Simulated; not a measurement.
## MnGe: which magnetic order is lowest

Aim: find out whether MnGe carries moments, and which collinear order costs least.

Calculated with an electronic-structure code; PBE; plane-wave spin-polarised DFT, collinear, default PAW files, self-consistent single point.

The experiments to compare with:

“Magnetic, thermodynamic, and electrical transport properties of the noncentrosymmetric B20 germanides MnGe and CoGe” (2014, arxiv:1407.2968) quotes from earlier work for MnGe, cubic B20 (FeSi type) (earlier experiment): moment (saturation moment per Mn at low temperature and fields above 80 kOe) about 2 μB [literature value quoted as a limit approached at low temperature and fields above 80 kOe].

Report form: the programs' logs are mostly left out.

In doubt: warnings of the run leave room for a lower electronic state (step 3), so energies may not be the lowest and differences between runs may mislead.

### Step 1. Set-up

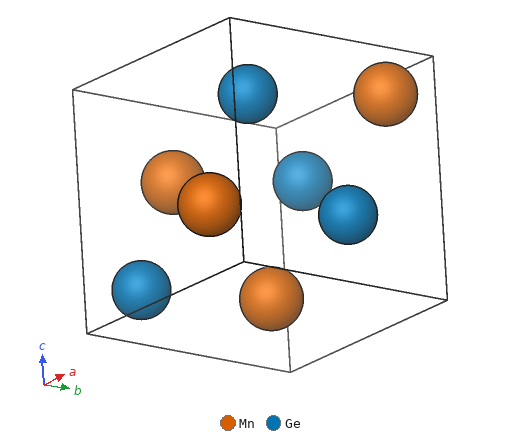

Start, viewed from a free direction; manganese orange, germanium blue.

### Step 2. Order 1, typed as ferro ++++

A self-consistent run from these starting moments shows which magnetic state they lead to.

All moments start parallel, the simplest order.

input.yaml reads:

```yaml
crystal:
  lattice:
    - [4.72500306, 0.0, 0.0]
    - [0.0, 4.72500306, 0.0]
    - [0.0, 0.0, 4.72500306]
  atoms:
    - { symbol: Mn, position: [0.63711182, 0.13711182, 0.36288818], spin: 3.5 }
    - { symbol: Mn, position: [0.13711182, 0.36288818, 0.63711182], spin: 3.5 }
    - { symbol: Mn, position: [0.36288818, 0.63711182, 0.13711182], spin: 3.5 }
    - { symbol: Mn, position: [0.86288818, 0.86288818, 0.86288818], spin: 3.5 }
    - { symbol: Ge, position: [0.34236337, 0.84236337, 0.65763663] }
    - { symbol: Ge, position: [0.84236337, 0.65763663, 0.34236337] }
    - { symbol: Ge, position: [0.65763663, 0.34236337, 0.84236337] }
    - { symbol: Ge, position: [0.15763663, 0.15763663, 0.15763663] }
magnetization:
  spin_polarized: true
kpoints:
  mp_grid: { grid: [8, 8, 8] }
hamiltonian:
  xc: pbe
scf:
  occupations: { method: fermi_dirac, width: 0.05 }
checkpoint:
  write: ground.run
  compress: false
  write_wavefunctions: false
  write_every: 100000
```

The run is started by

```sh
$ dft run input.yaml --threads 4 --pin off --max-ram 8192MiB --backend cpu --events-out ev --progress --plain --runs-dir out
```

The job ended after 2.3 min (4 threads of Arm Neoverse N1, shared host; peak memory 2.3 GiB; 9.1 min of CPU time).

Site moment by atom:

```
atom  site moment (μB)
 Mn1              2.05
 Mn2              2.05
 Mn3              2.05
 Mn4              2.05
 Ge5             -0.09
 Ge6             -0.09
 Ge7             -0.09
 Ge8             -0.09
```

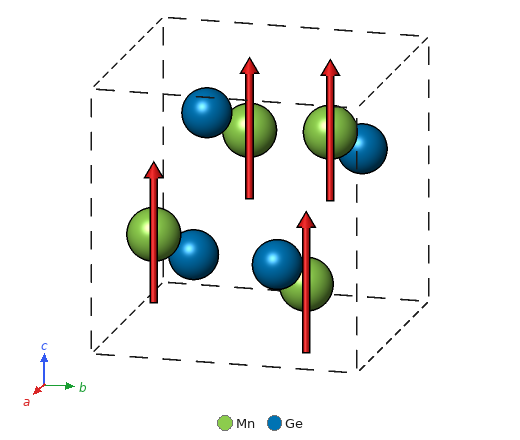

Site moment as arrows, the longest 2.05 μB. Up and down stand for the sign. Arrows give size and sign along the axis of quantisation, drawn up and down the page.

The run ends ferromagnetic, with moments up to 2.05 μB.

### Step 3. Run 2 (antiferro ++−−)

Now an order with opposed moments, at the same cutoff and smearing.

input.yaml, the sections that differ from step 2:

```yaml
crystal:
  lattice:
    - [4.72500306, 0.0, 0.0]
    - [0.0, 4.72500306, 0.0]
    - [0.0, 0.0, 4.72500306]
  atoms:
    - { symbol: Mn, position: [0.63711182, 0.13711182, 0.36288818], spin: 3.5 }
    - { symbol: Mn, position: [0.13711182, 0.36288818, 0.63711182], spin: 3.5 }
    - { symbol: Mn, position: [0.36288818, 0.63711182, 0.13711182], spin: -3.5 }
    - { symbol: Mn, position: [0.86288818, 0.86288818, 0.86288818], spin: -3.5 }
    - { symbol: Ge, position: [0.34236337, 0.84236337, 0.65763663] }
    - { symbol: Ge, position: [0.84236337, 0.65763663, 0.34236337] }
    - { symbol: Ge, position: [0.65763663, 0.34236337, 0.84236337] }
    - { symbol: Ge, position: [0.15763663, 0.15763663, 0.15763663] }
# magnetization, kpoints, hamiltonian, scf, checkpoint: as in step 2
```

Wall time 6.2 min (4 threads); peak memory 2 GiB.

Site moment by atom:

```
atom  site moment (μB)
 Mn1              1.70
 Mn2              1.70
 Mn3             -1.70
 Mn4             -1.70
 Ge5              0.00
 Ge6              0.00
 Ge7              0.00
 Ge8              0.00
```

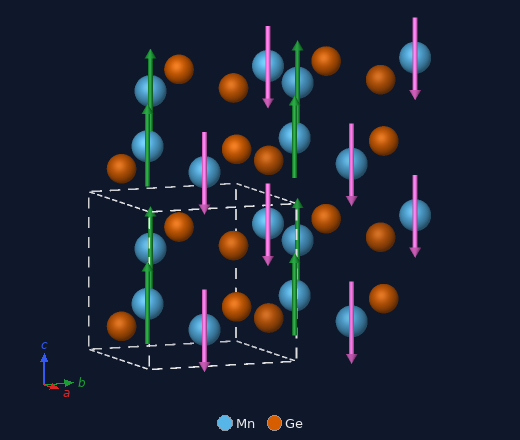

Site moment as arrows, the longest 1.70 μB. Up and down stand for the sign. Arrows give size and sign along the axis of quantisation, drawn up and down the page. The two directions have two colours. 1×2×2 cells are drawn.

The run ends antiferromagnetic, with moments up to 1.70 μB, 47.5 meV an atom above the first run in free energy.

### Step 4. Run 3 (antiferro q=(0,0,1/2) +−+−+−+−)

Wavevectors q are in fractions of the reciprocal vectors of the first cell as typed.

The cell is doubled to 16 atoms to hold this order.

input.yaml reads:

```yaml
crystal:
  lattice:
    - [4.72500306, 0.0, 0.0]
    - [0.0, 4.72500306, 0.0]
    - [0.0, 0.0, 9.45000612]
  atoms:
    - { symbol: Mn, position: [0.63711182, 0.13711182, 0.18144409], spin: 3.5 }
    - { symbol: Mn, position: [0.63711182, 0.13711182, 0.68144409], spin: -3.5 }
    - { symbol: Mn, position: [0.13711182, 0.36288818, 0.31855591], spin: 3.5 }
    - { symbol: Mn, position: [0.13711182, 0.36288818, 0.81855591], spin: -3.5 }
    - { symbol: Mn, position: [0.36288818, 0.63711182, 0.06855591], spin: 3.5 }
    - { symbol: Mn, position: [0.36288818, 0.63711182, 0.56855591], spin: -3.5 }
    - { symbol: Mn, position: [0.86288818, 0.86288818, 0.43144409], spin: 3.5 }
    - { symbol: Mn, position: [0.86288818, 0.86288818, 0.93144409], spin: -3.5 }
    - { symbol: Ge, position: [0.34236337, 0.84236337, 0.328818315] }
    - { symbol: Ge, position: [0.34236337, 0.84236337, 0.828818315] }
    - { symbol: Ge, position: [0.84236337, 0.65763663, 0.171181685] }
    - { symbol: Ge, position: [0.84236337, 0.65763663, 0.671181685] }
    - { symbol: Ge, position: [0.65763663, 0.34236337, 0.421181685] }
    - { symbol: Ge, position: [0.65763663, 0.34236337, 0.921181685] }
    - { symbol: Ge, position: [0.15763663, 0.15763663, 0.078818315] }
    - { symbol: Ge, position: [0.15763663, 0.15763663, 0.578818315] }
magnetization:
  spin_polarized: true
kpoints:
  mp_grid: { grid: [8, 8, 4] }
hamiltonian:
  xc: pbe
scf:
  occupations: { method: fermi_dirac, width: 0.05 }
checkpoint:
  write: ground.run
  compress: false
  write_wavefunctions: false
  write_every: 100000
```

Wall time 7.7 min (4 threads); peak memory 4.6 GiB.

The run was cut off at the time limit after its SCF loop had closed; no result of it is taken.

### Step 5. Run 4 (antiferro q=(0,0,1/2) +−−++−+−)

The cell is doubled to 16 atoms to hold this order.

input.yaml, as its differences from that of step 4:

```diff
@@ -8,4 +8,4 @@
     - { symbol: Mn, position: [0.63711182, 0.13711182, 0.68144409], spin: -3.5 }
-    - { symbol: Mn, position: [0.13711182, 0.36288818, 0.31855591], spin: 3.5 }
-    - { symbol: Mn, position: [0.13711182, 0.36288818, 0.81855591], spin: -3.5 }
+    - { symbol: Mn, position: [0.13711182, 0.36288818, 0.31855591], spin: -3.5 }
+    - { symbol: Mn, position: [0.13711182, 0.36288818, 0.81855591], spin: 3.5 }
     - { symbol: Mn, position: [0.36288818, 0.63711182, 0.06855591], spin: 3.5 }
```

Elapsed: 7.7 min, on 4 threads; peak memory 3.4 GiB.

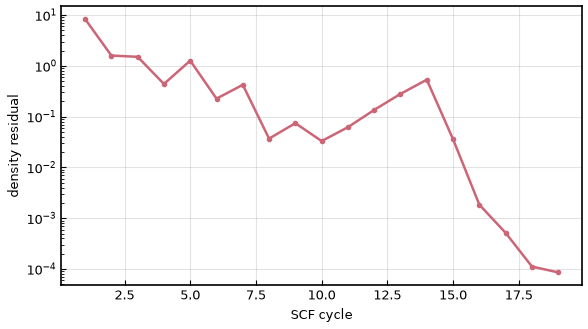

Residual by cycle in this run.

The run was cut off at its time limit.

After 19 cycles the residual stands at 8.6e-5.

### Step 6. Order 5, typed as antiferro q=(0,0,1/2) +−+−−+−+

This order needs a doubled cell of 16 atoms.

input.yaml, as its differences from that of step 5:

```diff
@@ -8,8 +8,8 @@
     - { symbol: Mn, position: [0.63711182, 0.13711182, 0.68144409], spin: -3.5 }
-    - { symbol: Mn, position: [0.13711182, 0.36288818, 0.31855591], spin: -3.5 }
-    - { symbol: Mn, position: [0.13711182, 0.36288818, 0.81855591], spin: 3.5 }
-    - { symbol: Mn, position: [0.36288818, 0.63711182, 0.06855591], spin: 3.5 }
-    - { symbol: Mn, position: [0.36288818, 0.63711182, 0.56855591], spin: -3.5 }
-    - { symbol: Mn, position: [0.86288818, 0.86288818, 0.43144409], spin: 3.5 }
-    - { symbol: Mn, position: [0.86288818, 0.86288818, 0.93144409], spin: -3.5 }
+    - { symbol: Mn, position: [0.13711182, 0.36288818, 0.31855591], spin: 3.5 }
+    - { symbol: Mn, position: [0.13711182, 0.36288818, 0.81855591], spin: -3.5 }
+    - { symbol: Mn, position: [0.36288818, 0.63711182, 0.06855591], spin: -3.5 }
+    - { symbol: Mn, position: [0.36288818, 0.63711182, 0.56855591], spin: 3.5 }
+    - { symbol: Mn, position: [0.86288818, 0.86288818, 0.43144409], spin: -3.5 }
+    - { symbol: Mn, position: [0.86288818, 0.86288818, 0.93144409], spin: 3.5 }
     - { symbol: Ge, position: [0.34236337, 0.84236337, 0.328818315] }
```

The job ended after 7.6 min (4 threads; peak memory 3.4 GiB).

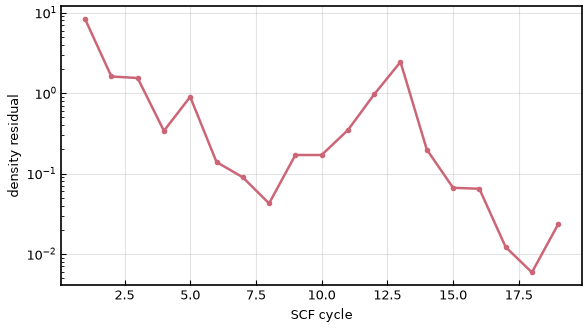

Residual by cycle in this run.

The run was cut off at its time limit.

After 19 cycles the residual stands at 0.024.

The program's message: “Error: SIGTERM received: cancelled by the caller after 19 completed SCF iterations”

### Step 7. The states side by side

Lowest of the starts tried; no proof of the ground state. Ranking, by row:

```
   typed order        final state  order kept  energy over the lowest (meV an atom)  energy (meV a magnetic atom)  largest moment (μB)  net moment (μB a cell)  atoms
    ferro ++++      ferromagnetic         yes                                     0                             0                2.049                   7.836      8
antiferro ++--  antiferromagnetic         yes                                 47.51                         95.02                1.697                  -0.001      8
```

### Step 8. Outcome

| Item | Value |
| --- | --- |
| lowest state found | ferromagnetic (typed ferro ++++) |
| largest site moment in that state | 2.05 μB |
| net moment a cell in that state | 7.84 μB |
| next state | antiferromagnetic, 95.0 meV a magnetic atom higher |

Of the runs that finished, the ferromagnetic state from the start «ferro ++++» lies lowest, with moments up to 2.05 μB, 95 meV a magnetic atom below the next, an antiferromagnetic state. Not in the ranking, since the run did not finish: «antiferro q=(0,0,1/2) +−+−+−+−», «antiferro q=(0,0,1/2) +−−++−+−» and «antiferro q=(0,0,1/2) +−+−−+−+».

What this leaves open: Only free energies at a smearing of 0.05 eV are compared; with states at the Fermi level the differences shift at zero width. Only 2 distinct end states were reached, which is no proof of the ground state: further patterns and wavevectors are not in the ranking. Computed site moments are spin alone, and a bulk measurement is set against the net moment of the parallel state; measured ones hold the orbital part as well. The cell is a computed entry of a database, at its computed volume; whether it is the phase that this substance takes at low temperature was not checked, so the results belong to this structure alone.

Calculation against experiment:

```
                                     quantity  measured            PBE
moment (net of the parallel state, a Mn) (μB)         2  1.96 (-2.0 %)
```

Measured values from arxiv:1407.2968 (2014).

How well it matches: The moment is off by -2.0 %. No cell relaxation is part of this session.

[Logs and program files are shortened in this print: banners, set-up blocks, solver, clock and traceback lines can be left out without a mark of their own.]

[Logs are printed without paths, hosts, clocks, repeated set-up lines and the standing remarks that a program may print on its own settings, such as how far it seeks lower states.]

[Hosts, paths, dates, database ids (printed as entryN), source tags and the programs' standing remarks are cut or masked in the printed files.]

[Where a cell is said to come from a database of computed structures, the database is the Materials Project.]
